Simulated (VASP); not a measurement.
# Lattice of TePt across functionals and dispersion corrections, part 3 of 3

How close do the usual functionals, with and without dispersion, come to the cell of TePt? LASPH is on for some levels and off for others; the table marks which. The start is a cell from a database of measured crystal structures.

VASP 6.6.1, plane waves and PAW; the level of theory is named at each step.

So far. Step 4 (Relaxation with PBE): It ends at 23.78 Å³/atom, +5.0 % from the start, with 0.02 GPa left. The conventional cell has a = 4.014 and c = 20.459 Å. Step 5 (Relaxation with r2SCAN): It ends at 23.55 Å³/atom, +4.0 % from the start, with 0.01 GPa left. The conventional cell has a = 3.975 and c = 20.645 Å.

The database entry behind the starting cell differs from later determinations by our own check (c about 0.8 % long), so it need not match the best structure at ambient conditions.

### Step 6. Relaxation with PBEsol + D3(BJ)

This step: PBEsol with D3(BJ); plane waves and PAW (Te, Pt) (VASP 6.6.1).

A dispersion term adds the long-range attraction that semilocal functionals lack. D3 with Becke-Johnson damping keeps a finite attraction at short range.

File INCAR:

```
SYSTEM = TePt
PREC = Accurate
ENCUT = 520
EDIFF = 1E-06
NELM = 100
ISMEAR = -1
SIGMA = 0.05
LREAL = .FALSE.
ALGO = Normal
GGA = PS
IVDW = 12
NBANDS = 22
LORBIT = 11
LWAVE = .FALSE.
LCHARG = .FALSE.
KPAR = 2
IBRION = 2
NSW = 60
ISIF = 3
EDIFFG = -0.01
```

File POSCAR:

```
TePt
1.0
    1.9815000000      1.1440195584      6.6600000000
   -1.9815000000      1.1440195584      6.6600000000
    0.0000000000     -2.2880391168      6.6600000000
Te Pt
2 2
Direct
    0.0980000000      0.0980000000      0.0980000000
    0.9020000000      0.9020000000      0.9020000000
    0.3700000000      0.3700000000      0.3700000000
    0.6300000000      0.6300000000      0.6300000000
```

File KPOINTS:

```
Automatic mesh
0
Gamma
8 8 8
0 0 0
```

Potentials, in the order of the species: Te and Pt (PBE family, release 64).

Started as:

```sh
> mpirun -np 2 vasp_std
```

Log:

```text
[banner, memory and clock lines left out]
running    2 mpi-ranks, on    1 nodes
[...]
[... a notice as in an earlier step ...]

 LDA part: xc-table for (Slater+PW92), standard interpolation
 POSCAR, INCAR and KPOINTS ok, starting setup
[...]
entering main loop
       N       E                     dE             d eps       ncg     rms          rms(c)
[... 14 cycles as in an earlier step ...]
   1 F= -.24551909E+02 E0= -.24543332E+02  d E =-.245519E+02
[... from here on, the cycles between the ionic steps are left out ...]
   2 F= -.24458737E+02 E0= -.24451209E+02  d E =0.931721E-01
   3 F= -.24596196E+02 E0= -.24588002E+02  d E =-.442875E-01
   4 F= -.24617820E+02 E0= -.24609703E+02  d E =-.216237E-01
   5 F= -.24632096E+02 E0= -.24624782E+02  d E =-.358995E-01
   6 F= -.24635195E+02 E0= -.24627793E+02  d E =-.389990E-01
   7 F= -.24644331E+02 E0= -.24637282E+02  d E =-.913603E-02
   8 F= -.24644355E+02 E0= -.24637321E+02  d E =-.915961E-02
   9 F= -.24638467E+02 E0= -.24631966E+02  d E =0.588792E-02
  10 F= -.24646248E+02 E0= -.24639384E+02  d E =-.189308E-02
  11 F= -.24646248E+02 E0= -.24639380E+02  d E =-.189269E-02
  12 F= -.24646442E+02 E0= -.24639591E+02  d E =-.194504E-03
  13 F= -.24646534E+02 E0= -.24639702E+02  d E =-.285949E-03
  14 F= -.24646534E+02 E0= -.24639704E+02  d E =-.286532E-03
  15 F= -.24646530E+02 E0= -.24639704E+02  d E =-.282376E-03
  16 F= -.24646533E+02 E0= -.24639704E+02  d E =-.285635E-03
  17 F= -.24646489E+02 E0= -.24639674E+02  d E =0.448070E-04
  18 F= -.24646546E+02 E0= -.24639722E+02  d E =-.123768E-04
  19 F= -.24646546E+02 E0= -.24639721E+02  d E =-.124527E-04
  20 F= -.24646552E+02 E0= -.24639715E+02  d E =-.658896E-05
 trial-energy change:   -0.000007  1 .order   -0.000008   -0.000021    0.000005
 step:   0.9516(harm=  0.9516)  dis= 0.00058  next Energy=   -24.646554 (dE=-0.841E-05)
 reached required accuracy - stopping structural energy minimisation
```

Run time: 14 min. Hardware: 2 MPI ranks of Intel Xeon 6975P-C (Granite Rapids), shared host; peak memory 1 GiB; 29 min of CPU time.

OUTCAR, selected parts (step 6):

```text
 Edisp (eV)   -2.35045

 Edisp (eV)   -2.35035

  Total      -0.00176    -0.00176     0.00095    -0.00000     0.00000     0.00000
  in kB      -0.03319    -0.03319     0.01797    -0.00000     0.00000     0.00000
  external pressure =       -0.02 kB  Pullay stress =        0.00 kB

 POSITION                                       TOTAL-FORCE (eV/Angst)
 -----------------------------------------------------------------------------------
      0.00000      0.00000      1.95406        -0.000000      0.000000     -0.001764
      0.00000      0.00000     17.18556         0.000000      0.000000      0.001764
      0.00000      0.00000      7.09945         0.000000     -0.000000      0.002330
      0.00000      0.00000     12.04017        -0.000000     -0.000000     -0.002330
 -----------------------------------------------------------------------------------
    total drift:                               -0.000000      0.000000     -0.000000

  FREE ENERGIE OF THE ION-ELECTRON SYSTEM (eV)
  ---------------------------------------------------
  free  energy   TOTEN  =       -24.6465523895 eV

  energy  without entropy=      -24.6328773329  energy(sigma->0) =      -24.63971486

[... 2 parts as in an earlier step ...]

[... 2 further parts left out ...]
[key lines of the parts left out:]
E-fermi :   9.2120
```

It ends at 21.23 Å³/atom, -6.2 % from the start, with 0.00 GPa left. The conventional cell has a = 3.921 and c = 19.140 Å. Against plain PBEsol, the dispersion term moves a by -1.0 % and c by -3.2 %.

### Step 7. The cells as a table

This step: relaxed cells at several levels; plane waves and PAW (VASP 6.6.1).

This step runs nothing: it gathers the runs above.

Lengths are those of the conventional cell; cost is the wall time of each run, as given at its step, times its ranks, without the set-up around it; LASPH differs between rows, which moves results and costs too. Results by level, by row:

| level | volume (Å³/atom) | change from the start (%) | a (Å) | c (Å) | cost (core minutes) | LASPH |
| --- | --- | --- | --- | --- | --- | --- |
| PBEsol | 22.4 | -1.1 | 3.962 | 19.77 | 19.4 | off |
| LDA | 22.04 | -2.7 | 3.944 | 19.63 | 18.1 | off |
| PBE | 23.78 | 5 | 4.014 | 20.46 | 18.7 | off |
| r2SCAN | 23.55 | 4 | 3.975 | 20.64 | 75.9 | on |
| PBEsol + D3(BJ) | 21.23 | -6.2 | 3.921 | 19.14 | 28.6 | off |

### Step 8. Results

```json
{
 "volume, PBEsol": "22.40 Å³/atom",
 "volume, LDA": "22.04 Å³/atom",
 "volume, PBE": "23.78 Å³/atom",
 "volume, r2SCAN": "23.55 Å³/atom",
 "volume, PBEsol + D3(BJ)": "21.23 Å³/atom"
}
```

In words: For TePt the levels give volumes between 21.23 Å³/atom (PBEsol + D3(BJ)) and 23.78 Å³/atom (PBE), a spread of 12.0 %, while the cost of the finished runs spans a factor of 4.2. Within 1 % of experiment on every length: PBEsol and LDA. The nearest, PBEsol, is among the cheap ones. Thermal and zero-point expansion, often some tenths of a per cent in length, bear on this order: with the measured lengths lowered by an assumed 0.4 % the nearest is still PBEsol. The costs hold the number of ionic steps as well as the price of the functional. Adding D3(BJ) to PBEsol changes the volume by -5.2 % (a by -1.0 % and c by -3.2 %). The bonds form layers, and the correction acts mostly on one axis: the spacing that dispersion holds. Within 0.02 Å all end in space group R-3m; the runs can't lower the symmetry of the start. Spin-orbit coupling is left out. LASPH is on for some levels and off for others, so differences between them are not the functional's alone. Each is a single relaxation on the plane waves of the start cell, so larger changes of volume carry a basis-set error that was not tested here.

Computed beside measured:

| quantity | measured | PBEsol | LDA | PBE | r2SCAN | PBEsol + D3(BJ) |
| --- | --- | --- | --- | --- | --- | --- |
| lattice constant a (Å) | 3.9612 | 3.962 (+0.0 %) | 3.944 (-0.4 %) | 4.014 (+1.3 %) | 3.975 (+0.4 %) | 3.921 (-1.0 %) |
| lattice constant c (Å) | 19.815 | 19.768 (-0.2 %) | 19.629 (-0.9 %) | 20.459 (+3.3 %) | 20.645 (+4.2 %) | 19.140 (-3.4 %) |

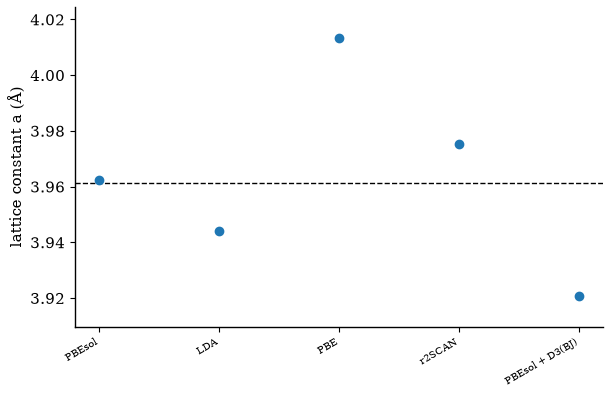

The lattice constant a by level; the dashed line is the measured value.

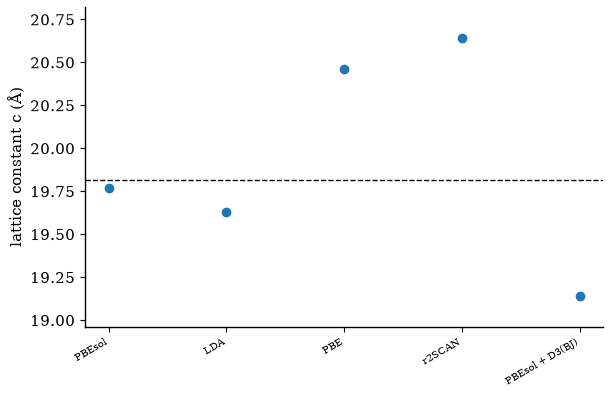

The lattice constant c by level; the dashed line is the measured value.

Measured values from arxiv:2203.06655 (2022).

Verdict: For the lattice constant a, of the levels listed nearest comes PBEsol (+0.0 %, good agreement) and farthest PBE (+1.3 %, fair agreement). For the lattice constant c, of the levels listed nearest comes PBEsol (-0.2 %, good agreement) and farthest r2SCAN (+4.2 %, a clear miss). The grades are ours: good and fair within 0.7 and 1.5 % for the lattice constant a and 0.8 and 2 % for the lattice constant c. Zero-point motion and thermal expansion (measured at up to 200 K) are not in the computed lattice constants.

[Lines on the potential files, build, host, timing and source positions are cut from VASP's logs without a mark.]

[Logs are printed without paths, hosts, clocks, repeated set-up lines and the standing remarks that a program may print on its own settings, such as how far it seeks lower states.]

[Hosts, paths, dates, database ids (printed as entryN), source tags and the programs' standing remarks are cut or masked in the printed files.]

[A measured line is paired with the nearest computed mode of its activity, which favours agreement.]

[In band tables of VASP the shares of atoms and orbitals are scaled to a sum of 1 inside the atoms' spheres.]
